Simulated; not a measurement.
# SnCl: energies, forces and stress near the listed structure

How do energy, forces, pressure and gap of SnCl change under further strains and shifts, swapped elements? Each case is one self-consistent run.

Method: DFT PBEsol, scalar-relativistic, plane waves, PAW.

### Step 1. The structure to begin with

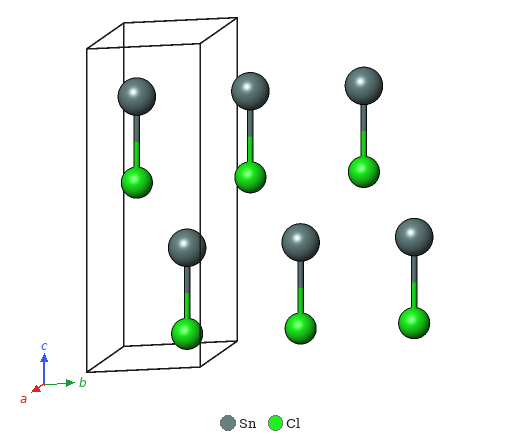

The starting structure, seen slightly off an axis (tin teal, chlorine green). 1×3×1 cells are drawn.

Structure file:

```cif
data_structure
_symmetry_space_group_name_H-M 'P 1'
_symmetry_Int_Tables_number 1
_cell_length_a 3.4975
_cell_length_b 3.4975
_cell_length_c 10.0622
_cell_angle_alpha 90.000
_cell_angle_beta 90.000
_cell_angle_gamma 120.000
_cell_volume 106.60
loop_
_atom_site_label
_atom_site_type_symbol
_atom_site_fract_x
_atom_site_fract_y
_atom_site_fract_z
_atom_site_occupancy
Sn1 Sn 0.33333 0.66667 0.32051 1
Sn2 Sn 0.66667 0.33333 0.82051 1
Cl1 Cl 0.33333 0.66667 0.05449 1
Cl2 Cl 0.66667 0.33333 0.55449 1
```

The structure comes from the Materials Project (structure only).

### Step 2. A distortion of lower symmetry

What differs from the listed cell: strain xx, yy, zz, yz, xz, xy = -6.6, +5.1, -0.3, -2.3, +0.0, +0.0 %; atoms moved by 0.25 Å root mean square, at most 0.37 Å.

input.yaml

```yaml
crystal:
  lattice:
    - [3.2666027599, 0.0, 0.0]
    - [-1.6333013799, 3.1830770886, -0.0689694973]
    - [0.0, -0.2291164989, 10.0326261055]
  atoms:
    - { symbol: Sn, position: [0.3212445976, 0.6424892051, 0.3401042814] }
    - { symbol: Sn, position: [0.6320481594, 0.2640963087, 0.7901308194] }
    - { symbol: Cl, position: [0.36229331, 0.7245866301, 0.0698505628] }
    - { symbol: Cl, position: [0.684413933, 0.3688278561, 0.5499163364] }
basis:
  ecutwfc: 420
kpoints:
  mp_grid: { grid: [12, 12, 4] }
hamiltonian:
  xc: pbesol
scf:
  occupations: { method: gaussian, width: 0.1 }
output:
  forces: true
  stress: true
  eigenvalues: true
```

Started as:

```console
$ dft run input.yaml --threads 1 --pin off --max-ram 1331MiB --backend cpu --events-out ev --progress --plain --runs-dir out
```

Output, cut to the lines that bear on the results:

```text
Warning: RAYON_NUM_THREADS=1 ignored (pool sized by the plan → 1); use --threads N
[...]
Pseudopotentials: kind: paw
Pseudopotential: Sn, paw, valence charge 14, recommended cutoff 420 eV (normal), Sn.paw
Pseudopotential: Cl, paw, valence charge 7, recommended cutoff 420 eV (normal), Cl.paw
Functional definition: PBEsol
[...]
Crystal: 4 atoms, lattice volume = 104.266 Å³
Basis set: ecut = 420 eV, 2009 PW (Γ), exchange–correlation on 48×48×144 points (8 copies of the dense FFT grid, shifted against one another)
Bands: 26, of which v1, the nominal top of the filled ones, is band 21 counted from 1 (20 counted from 0)
Symmetry: 2 space group operations
Space group: Cm (ITA 8), of the structure as read, at distance tolerance 4.7e-5 Å
k-points: 164 of 576 (time reversal used)
[...]
SCF iter   1: F=—  HF=-14022.736969 eV  |F-HF|=—  |Δ(HF+E_count)|=         —  Δρ=4.16e-3  dr2=2.66e-2  ethr=1.77e-3  ⟨swp⟩=6.6  Hψ=20734  notcnv=0
[...]
SCF iter   9: F=-14022.728275 eV  HF=-14022.728275 eV  |F-HF|=5.89e-8  |Δ(HF+E_count)|=   1.70e-7  Δρ=4.41e-6  dr2=8.34e-8  ethr=2.38e-10  ⟨swp⟩=6.5  Hψ=18374  notcnv=0
[...]
SCF converged after 9 iterations
Free energy (F): -14022.728275 eV
[...]
E sigma→0 (E₀):  -14022.724419 eV
Entropy (-TS):   -0.007712 eV (-1.928 meV/atom)
Fermi energy:    6.903324 eV
[...]
--- Forces (eV/Å), atoms counted from 1 ---
  atom   1  Sn     0.00000000     0.27799531    -2.21005911
  atom   2  Sn    -0.00000000    -0.07541925     1.84723682
  atom   3  Cl    -0.00000000    -0.08795145     0.31618671
  atom   4  Cl    -0.00000000    -0.11460149     0.04675196
[...]
--- Stress (GPa, compression-positive) ---
        1.249970      -0.000000      -0.000000
       -0.000000      -2.061549      -0.808242
       -0.000000      -0.808242       1.887113
  P = ⅓ Tr σ = 0.3585 GPa (3.585 kbar)
--- Band table (eV; the first three rows and the last of 164) ---
  k-point 0: bands = ["-14.6716", "-14.5784", "-14.5685", "-14.5558", "-14.5300", "-14.4927", "-14.4891", "-14.4835", "-14.4827", "-14.4589", "-9.9326", "-7.1459", "-2.8734", "-0.9550", "1.6124", "3.6664", "4.1987", "5.2767", "6.3499", "6.9374", "7.7297", "10.6784", "11.8313", "12.3603", [...]
[...]
```

Run time: 81 s. Hardware: 1 thread of an x86-64 CPU, shared host; peak memory 0.6 GiB.

### Step 3. A distortion of lower symmetry

Against the listed cell: strain xx, yy, zz, yz, xz, xy = +2.6, +6.2, +5.1, +0.2, +0.0, +0.0 %; atoms moved by 0.15 Å root mean square, at most 0.21 Å.

input.yaml

```yaml
crystal:
  lattice:
    - [3.5901956883, 0.0, 0.0]
    - [-1.7950978441, 3.2159110522, 0.0073300915]
    - [0.0, 0.0243505458, 10.5779978333]
  atoms:
    - { symbol: Sn, position: [0.3158812231, 0.6317624563, 0.3030165732] }
    - { symbol: Sn, position: [0.6645388516, 0.3290776933, 0.8146179711] }
    - { symbol: Cl, position: [0.3406075181, 0.6812150462, 0.0728404955] }
    - { symbol: Cl, position: [0.6789724071, 0.3579448042, 0.5595269602] }
basis:
  ecutwfc: 420
kpoints:
  mp_grid: { grid: [12, 12, 4] }
hamiltonian:
  xc: pbesol
scf:
  occupations: { method: gaussian, width: 0.1 }
output:
  forces: true
  stress: true
  eigenvalues: true
```

Started as:

```console
$ dft run input.yaml --threads 1 --pin off --max-ram 1331MiB --backend cpu --events-out ev --progress --plain --runs-dir out
```

Output, cut to the lines that bear on the results:

```text
Warning: RAYON_NUM_THREADS=1 ignored (pool sized by the plan → 1); use --threads N
[...]
[... 4 set-up lines as earlier in the session ...]
[...]
Crystal: 4 atoms, lattice volume = 122.130 Å³
Basis set: ecut = 420 eV, 2373 PW (Γ), exchange–correlation on 48×50×144 points (8 copies of the dense FFT grid, shifted against one another)
Bands: 26, of which v1, the nominal top of the filled ones, is band 21 counted from 1 (20 counted from 0)
[... 1 set-up line as earlier in the session ...]
Space group: Cm (ITA 8), of the structure as read, at distance tolerance 5.0e-5 Å
k-points: 164 of 576 (time reversal used)
[...]
SCF iter   1: F=—  HF=-14022.855226 eV  |F-HF|=—  |Δ(HF+E_count)|=         —  Δρ=4.00e-3  dr2=6.28e-2  ethr=1.77e-3  ⟨swp⟩=6.5  Hψ=20345  notcnv=0
[...]
SCF iter  10: F=-14022.842678 eV  HF=-14022.842678 eV  |F-HF|=1.54e-8  |Δ(HF+E_count)|=   1.11e-9  Δρ=2.78e-6  dr2=2.28e-8  ethr=2.38e-10  ⟨swp⟩=7.4  Hψ=17017  notcnv=0
[...]
SCF converged after 10 iterations
Free energy (F): -14022.842678 eV
[...]
E sigma→0 (E₀):  -14022.839279 eV
Entropy (-TS):   -0.006797 eV (-1.699 meV/atom)
Fermi energy:    4.936562 eV
[...]
--- Forces (eV/Å), atoms counted from 1 ---
  atom   1  Sn     0.00000000     0.00328980     0.66981714
  atom   2  Sn     0.00000000     0.04222108    -1.01934988
  atom   3  Cl    -0.00000000    -0.00127540    -0.50626013
  atom   4  Cl    -0.00000000    -0.04423858     0.85585242
[...]
--- Stress (GPa, compression-positive) ---
       -3.615668      -0.000000       0.000000
       -0.000000      -3.892302       0.088420
        0.000000       0.088420      -5.880496
  P = ⅓ Tr σ = -4.4628 GPa (-44.628 kbar)
--- Band table (eV; the first three rows and the last of 164) ---
[... band rows left out ...]
[...]
```

Run time: 88 s. Hardware: 1 thread of an x86-64 CPU, shared host; peak memory 0.65 GiB.

### Step 4. A distortion that keeps the symmetry

Against the listed cell: strain xx, yy, zz, yz, xz, xy = +4.7, +4.7, -1.3, +0.0, +0.0, +0.0 %; atoms moved by 0.03 Å root mean square, at most 0.03 Å.

input.yaml

```yaml
crystal:
  lattice:
    - [3.6607761605, 0.0, 0.0]
    - [-1.8303880803, 3.1703251525, 0.0]
    - [0.0, 0.0, 9.928079754]
  atoms:
    - { symbol: Sn, position: [0.33333333, 0.66666667, 0.3175285473] }
    - { symbol: Sn, position: [0.66666667, 0.33333333, 0.8175285473] }
    - { symbol: Cl, position: [0.33333333, 0.66666667, 0.0574724527] }
    - { symbol: Cl, position: [0.66666667, 0.33333333, 0.5574724527] }
basis:
  ecutwfc: 420
kpoints:
  mp_grid: { grid: [15, 15, 4] }
hamiltonian:
  xc: pbesol
scf:
  occupations: { method: gaussian, width: 0.1 }
output:
  forces: true
  stress: true
  eigenvalues: true
```

Started as:

```console
$ dft run input.yaml --threads 1 --pin off --max-ram 1331MiB --backend cpu --events-out ev --progress --plain --runs-dir out
```

Output, cut to the lines that bear on the results:

```text
Warning: RAYON_NUM_THREADS=1 ignored (pool sized by the plan → 1); use --threads N
[...]
[... 4 set-up lines as earlier in the session ...]
[...]
Crystal: 4 atoms, lattice volume = 115.224 Å³
Basis set: ecut = 420 eV, 2241 PW (Γ), exchange–correlation on 50×50×144 points (8 copies of the dense FFT grid, shifted against one another)
Bands: 26, of which v1, the nominal top of the filled ones, is band 21 counted from 1 (20 counted from 0)
Symmetry: 12 space group operations
Space group: P63mc (ITA 186), of the structure as read, at distance tolerance 4.9e-5 Å
k-points: 81 of 900 (time reversal used)
[...]
SCF iter   1: F=—  HF=-14023.084749 eV  |F-HF|=—  |Δ(HF+E_count)|=         —  Δρ=4.15e-3  dr2=2.77e-2  ethr=1.77e-3  ⟨swp⟩=6.3  Hψ=10013  notcnv=0
[...]
SCF iter   8: F=-14023.075687 eV  HF=-14023.075687 eV  |F-HF|=3.34e-9  |Δ(HF+E_count)|=   2.10e-8  Δρ=3.03e-6  dr2=1.30e-8  ethr=2.38e-10  ⟨swp⟩=6.4  Hψ=7694  notcnv=0
[...]
SCF converged after 8 iterations
Free energy (F): -14023.075687 eV
[...]
E sigma→0 (E₀):  -14023.072361 eV
Entropy (-TS):   -0.006653 eV (-1.663 meV/atom)
Fermi energy:    5.862818 eV
[...]
--- Forces (eV/Å), atoms counted from 1 ---
  atom   1  Sn    -0.00000000    -0.00000000    -0.05483397
  atom   2  Sn     0.00000000     0.00000000    -0.05483397
  atom   3  Cl     0.00000000     0.00000000     0.05478248
  atom   4  Cl     0.00000000     0.00000000     0.05478248
[...]
--- Stress (GPa, compression-positive) ---
       -4.107037      -0.000000      -0.000000
       -0.000000      -4.107037      -0.000000
       -0.000000      -0.000000      -1.479837
  P = ⅓ Tr σ = -3.2313 GPa (-32.313 kbar)
--- Band table (eV; the first three rows and the last of 81) ---
[... band rows left out ...]
[...]
```

Wall time 38 s (1 thread of an x86-64 CPU, shared host); peak memory 0.48 GiB.

### Step 5. One element swapped, cell strained: Sn → Si, first probe

Against the listed cell: Si takes all sites of Sn, and lengths are scaled by 0.930 as a first guess of the size; strain xx, yy, zz, yz, xz, xy = +5.0, +5.0, -1.0, +0.0, +0.0, +0.0 %; atoms moved by 0.15 Å root mean square, at most 0.15 Å.

input.yaml

```yaml
crystal:
  lattice:
    - [3.4173961775, 0.0, 0.0]
    - [-1.7086980887, 2.9595519044, 0.0]
    - [0.0, 0.0, 9.2699774664]
  atoms:
    - { symbol: Si, position: [0.33333333, 0.66666667, 0.3056027366] }
    - { symbol: Si, position: [0.66666667, 0.33333333, 0.8056027366] }
    - { symbol: Cl, position: [0.33333333, 0.66666667, 0.0693982634] }
    - { symbol: Cl, position: [0.66666667, 0.33333333, 0.5693982634] }
basis:
  ecutwfc: 420
kpoints:
  mp_grid: { grid: [6, 6, 2] }
hamiltonian:
  xc: pbesol
scf:
  occupations: { method: gaussian, width: 0.1 }
output:
  forces: true
  stress: true
  eigenvalues: true
```

Started as:

```console
$ dft run input.yaml --threads 1 --pin off --max-ram 1331MiB --backend cpu --events-out ev --progress --plain --runs-dir out
```

Output, cut to the lines that bear on the results:

```text
Warning: RAYON_NUM_THREADS=1 ignored (pool sized by the plan → 1); use --threads N
[...]
[... 1 set-up line as earlier in the session ...]
Pseudopotential: Si, paw, valence charge 4, recommended cutoff 420 eV (normal), Si.paw
[... 2 set-up lines as earlier in the session ...]
[...]
Crystal: 4 atoms, lattice volume = 93.756 Å³
Basis set: ecut = 420 eV, 1855 PW (Γ), exchange–correlation on 48×48×128 points (8 copies of the dense FFT grid, shifted against one another)
Bands: 15, of which v1, the nominal top of the filled ones, is band 11 counted from 1 (10 counted from 0)
[... 1 set-up line as earlier in the session ...]
Space group: P63mc (ITA 186), of the structure as read, at distance tolerance 4.5e-5 Å
k-points: 14 of 72
[...]
SCF iter   1: F=—  HF=-3364.202578 eV  |F-HF|=—  |Δ(HF+E_count)|=         —  Δρ=4.16e-3  dr2=1.97e-2  ethr=1.77e-3  ⟨swp⟩=6.1  Hψ=1256  notcnv=0
[...]
SCF iter   6: F=-3364.198687 eV  HF=-3364.198687 eV  |F-HF|=6.32e-9  |Δ(HF+E_count)|=   2.53e-7  Δρ=3.44e-6  dr2=5.21e-9  ethr=4.55e-10  ⟨swp⟩=7.4  Hψ=1196  notcnv=0
[...]
SCF converged after 6 iterations
Free energy (F): -3364.198687 eV
[...]
E sigma→0 (E₀):  -3364.192125 eV
Entropy (-TS):   -0.013124 eV (-3.281 meV/atom)
Fermi energy:    4.107274 eV
[...]
--- Forces (eV/Å), atoms counted from 1 ---
  atom   1  Si     0.00000000     0.00000000    -0.82618865
  atom   2  Si     0.00000000    -0.00000000    -0.82618865
  atom   3  Cl    -0.00000000     0.00000000     0.82619287
  atom   4  Cl     0.00000000    -0.00000000     0.82619287
[...]
--- Stress (GPa, compression-positive) ---
       -5.711872       0.000000       0.000000
        0.000000      -5.711872       0.000000
        0.000000       0.000000      -3.549116
  P = ⅓ Tr σ = -4.9910 GPa (-49.910 kbar)
--- Band table (eV; the first three rows and the last of 14) ---
  k-point 0: bands = ["-11.8143", "-11.6723", "-4.9530", "-2.9953", "-1.5131", "2.3110", "2.3110", "2.3596", "2.3740", "2.3740", "6.2330", "8.8449", "8.8449", "9.3393", "9.3628"]
[...]
```

Run time: 4.1 s. Hardware: 1 thread of an x86-64 CPU, shared host; peak memory 0.31 GiB.

### Step 6. Substitution of an element, cell strained: Sn → Si

input.yaml: that of step 5 with these lines changed.

```diff
@@ -13,3 +13,3 @@
 kpoints:
-  mp_grid: { grid: [6, 6, 2] }
+  mp_grid: { grid: [15, 15, 6] }
 hamiltonian:
@@ -22 +22,2 @@
   eigenvalues: true
+  populations: true
```

Started as:

```console
$ dft run input.yaml --threads 1 --pin off --max-ram 1331MiB --backend cpu --events-out ev --progress --plain --runs-dir out
```

Output, cut to the lines that bear on the results:

```text
Warning: RAYON_NUM_THREADS=1 ignored (pool sized by the plan → 1); use --threads N
[...]
[... 4 set-up lines as earlier in the session ...]
[...]
Crystal: 4 atoms, lattice volume = 93.756 Å³
Basis set: ecut = 420 eV, 1855 PW (Γ), exchange–correlation on 48×48×128 points (8 copies of the dense FFT grid, shifted against one another)
Bands: 15, of which v1, the nominal top of the filled ones, is band 11 counted from 1 (10 counted from 0)
[... 2 set-up lines as earlier in the session ...]
k-points: 108 of 1350 (time reversal used)
[...]
Free energy (F): -3364.192468 eV
[...]
E sigma→0 (E₀):  -3364.189099 eV
Entropy (-TS):   -0.006736 eV (-1.684 meV/atom)
Fermi energy:    4.332287 eV
[...]
--- Forces (eV/Å), atoms counted from 1 ---
  atom   1  Si     0.00000000     0.00000000    -0.83516802
  atom   2  Si     0.00000000    -0.00000000    -0.83516802
  atom   3  Cl    -0.00000000     0.00000000     0.83516057
  atom   4  Cl     0.00000000    -0.00000000     0.83516057
[...]
--- Stress (GPa, compression-positive) ---
       -5.771816       0.000000      -0.000000
        0.000000      -5.771816      -0.000000
        0.000000       0.000000      -3.220850
  P = ⅓ Tr σ = -4.9215 GPa (-49.215 kbar)
--- Band table (eV; the first three rows and the last of 108) ---
  k-point 0: bands = ["-11.8093", "-11.6670", "-4.9540", "-2.9964", "-1.5117", "2.3167", "2.3167", "2.3611", "2.3798", "2.3798", "6.2334", "8.8425", "8.8425", "9.3402", "9.3605"]
[...]
--- Löwdin populations: 4 sites ---
  site symbol       q [e]
     0     Si      3.7461
     1     Si      3.7461
     2     Cl      7.1548
     3     Cl      7.1548
  spilling = 0.009015 (of n_electrons = 22.000000)
```

Wall time 34 s (1 thread of an x86-64 CPU, shared host); peak memory 0.42 GiB.

Per atom:

| atom | Löwdin electrons |
| --- | --- |
| Si1 | 3.75 |
| Si2 | 3.75 |
| Cl3 | 7.15 |
| Cl4 | 7.15 |

The Löwdin counts miss 0.20 of the 22 electrons, which the atomic orbitals do not span, so they are no charges.

### Step 7. Substitution of an element, cell strained: Sn → C, first probe

Against the listed cell: C takes all sites of Sn, and lengths are scaled by 0.843 as a first guess of the size; strain xx, yy, zz, yz, xz, xy = -4.9, -4.9, +1.1, +0.0, +0.0, +0.0 %; atoms moved by 0.06 Å root mean square, at most 0.06 Å.

input.yaml

```yaml
crystal:
  lattice:
    - [2.8035838727, 0.0, 0.0]
    - [-1.4017919364, 2.4279748554, 0.0]
    - [0.0, 0.0, 8.5747656684]
  atoms:
    - { symbol: C, position: [0.33333333, 0.66666667, 0.3145470946] }
    - { symbol: C, position: [0.66666667, 0.33333333, 0.8145470946] }
    - { symbol: Cl, position: [0.33333333, 0.66666667, 0.0604539054] }
    - { symbol: Cl, position: [0.66666667, 0.33333333, 0.5604539054] }
basis:
  ecutwfc: 420
kpoints:
  mp_grid: { grid: [9, 9, 2] }
hamiltonian:
  xc: pbesol
scf:
  occupations: { method: gaussian, width: 0.1 }
output:
  forces: true
  stress: true
  eigenvalues: true
```

Started as:

```console
$ dft run input.yaml --threads 1 --pin off --max-ram 1331MiB --backend cpu --events-out ev --progress --plain --runs-dir out
```

Output, cut to the lines that bear on the results:

```text
Warning: RAYON_NUM_THREADS=1 ignored (pool sized by the plan → 1); use --threads N
[...]
[... 1 set-up line as earlier in the session ...]
Pseudopotential: C, paw, valence charge 4, recommended cutoff 420 eV (normal), C.paw
[... 2 set-up lines as earlier in the session ...]
[...]
Crystal: 4 atoms, lattice volume = 58.369 Å³
Basis set: ecut = 420 eV, 1133 PW (Γ), exchange–correlation on 40×40×120 points (8 copies of the dense FFT grid, shifted against one another)
Bands: 15, of which v1, the nominal top of the filled ones, is band 11 counted from 1 (10 counted from 0)
[... 1 set-up line as earlier in the session ...]
Space group: P63mc (ITA 186), of the structure as read, at distance tolerance 3.9e-5 Å
k-points: 24 of 162
[...]
SCF iter   1: F=—  HF=-2603.191805 eV  |F-HF|=—  |Δ(HF+E_count)|=         —  Δρ=8.39e-3  dr2=6.27e-2  ethr=1.77e-3  ⟨swp⟩=5.5  Hψ=1896  notcnv=0
[...]
SCF iter   7: F=-2603.177822 eV  HF=-2603.177822 eV  |F-HF|=4.56e-9  |Δ(HF+E_count)|=   1.62e-7  Δρ=3.77e-6  dr2=3.34e-9  ethr=4.55e-10  ⟨swp⟩=5.2  Hψ=1210  notcnv=0
[...]
SCF converged after 7 iterations
Free energy (F): -2603.177822 eV
[...]
E sigma→0 (E₀):  -2603.170853 eV
Entropy (-TS):   -0.013937 eV (-3.484 meV/atom)
Fermi energy:    5.357514 eV
[...]
--- Forces (eV/Å), atoms counted from 1 ---
  atom   1  C     -0.00000000     0.00000000    -2.19998668
  atom   2  C     -0.00000000    -0.00000000    -2.19998668
  atom   3  Cl     0.00000000     0.00000000     2.19999548
  atom   4  Cl     0.00000000    -0.00000000     2.19999548
[...]
--- Stress (GPa, compression-positive) ---
        2.555645       0.000000       0.000000
        0.000000       2.555645      -0.000000
        0.000000      -0.000000     -21.958310
  P = ⅓ Tr σ = -5.6157 GPa (-56.157 kbar)
--- Band table (eV; the first three rows and the last of 24) ---
  k-point 0: bands = ["-11.6817", "-11.3777", "-6.0083", "-3.8244", "-1.0904", "3.9822", "5.8222", "5.9900", "5.9900", "6.1948", "6.1948", "8.5632", "8.5632", "8.9325", "8.9325"]
[...]
```

Wall time 4.5 s (1 thread of an x86-64 CPU, shared host); peak memory 0.33 GiB.

### Step 8. Substitution of an element, cell strained: Sn → C

input.yaml: that of step 7 with these lines changed.

```diff
@@ -13,3 +13,3 @@
 kpoints:
-  mp_grid: { grid: [9, 9, 2] }
+  mp_grid: { grid: [18, 18, 6] }
 hamiltonian:
```

Started as:

```console
$ dft run input.yaml --threads 1 --pin off --max-ram 1331MiB --backend cpu --events-out ev --progress --plain --runs-dir out
```

Output, cut to the lines that bear on the results:

```text
Warning: RAYON_NUM_THREADS=1 ignored (pool sized by the plan → 1); use --threads N
[...]
[... 4 set-up lines as earlier in the session ...]
[...]
Crystal: 4 atoms, lattice volume = 58.369 Å³
Basis set: ecut = 420 eV, 1133 PW (Γ), exchange–correlation on 40×40×120 points (8 copies of the dense FFT grid, shifted against one another)
Bands: 15, of which v1, the nominal top of the filled ones, is band 11 counted from 1 (10 counted from 0)
[... 2 set-up lines as earlier in the session ...]
k-points: 148 of 1944 (time reversal used)
[...]
SCF iter   1: F=—  HF=-2603.234161 eV  |F-HF|=—  |Δ(HF+E_count)|=         —  Δρ=6.96e-3  dr2=3.31e-2  ethr=1.77e-3  ⟨swp⟩=5.6  Hψ=11694  notcnv=0
[...]
SCF iter   6: F=-2603.223102 eV  HF=-2603.223102 eV  |F-HF|=1.02e-7  |Δ(HF+E_count)|=   1.52e-6  Δρ=1.95e-5  dr2=9.41e-8  ethr=4.55e-10  ⟨swp⟩=4.0  Hψ=9709  notcnv=0
[...]
SCF converged after 6 iterations
Free energy (F): -2603.223102 eV
[...]
E sigma→0 (E₀):  -2603.218261 eV
Entropy (-TS):   -0.009682 eV (-2.420 meV/atom)
Fermi energy:    5.450052 eV
[...]
--- Forces (eV/Å), atoms counted from 1 ---
  atom   1  C     -0.00000000     0.00000000    -2.12715843
  atom   2  C     -0.00000000     0.00000000    -2.12715843
  atom   3  Cl     0.00000000     0.00000000     2.12717564
  atom   4  Cl     0.00000000    -0.00000000     2.12717564
[...]
--- Stress (GPa, compression-positive) ---
        1.963566       0.000000      -0.000000
        0.000000       1.963566      -0.000000
       -0.000000      -0.000000     -22.486350
  P = ⅓ Tr σ = -6.1864 GPa (-61.864 kbar)
--- Band table (eV; the first three rows and the last of 148) ---
  k-point 0: bands = ["-11.6990", "-11.3973", "-6.0009", "-3.8146", "-1.1005", "3.9690", "5.8279", "5.9727", "5.9727", "6.1745", "6.1745", "8.5783", "8.5783", "8.9449", "8.9449"]
[...]
```

It took 21 s on 1 thread of an x86-64 CPU, shared host; peak memory 0.44 GiB.

### Step 9. Results

| step | case | energy (meV/atom) | pressure (GPa) | largest force (eV/Å) | gap on the mesh (eV) |
| --- | --- | --- | --- | --- | --- |
| 2 | a distortion of lower symmetry | +0.0 | 0.4 | 2.23 | 0.00 |
| 3 | a distortion of lower symmetry | -28.7 | -4.5 | 1.02 | 0.00 |
| 4 | a distortion that keeps the symmetry | -87.0* | -3.2 | 0.05 | 0.00 |
| 6 | substitution of an element, cell strained: Sn → Si | n/a | -4.9 | 0.84 | 0.00 |
| 8 | substitution of an element, cell strained: Sn → C | n/a | -6.2 | 2.13 | 0.00 |

Energies are counted from step 2, with the smearing taken to zero; a star marks another k mesh, which can shift energies by itself, so starred rows don't rank against the others. Other atoms or functionals have another zero of energy (n/a). A gap of 0.00 means none on the mesh at this level.

In words: Among the distorted cells of the listed formula and level the largest force, 2.23 eV/Å, acts on Sn1 in step 2. The distorted cells of the listed formula and level show no gap on the mesh. The final runs have no spin polarisation, so no magnetic state was tried and one may lie lower.
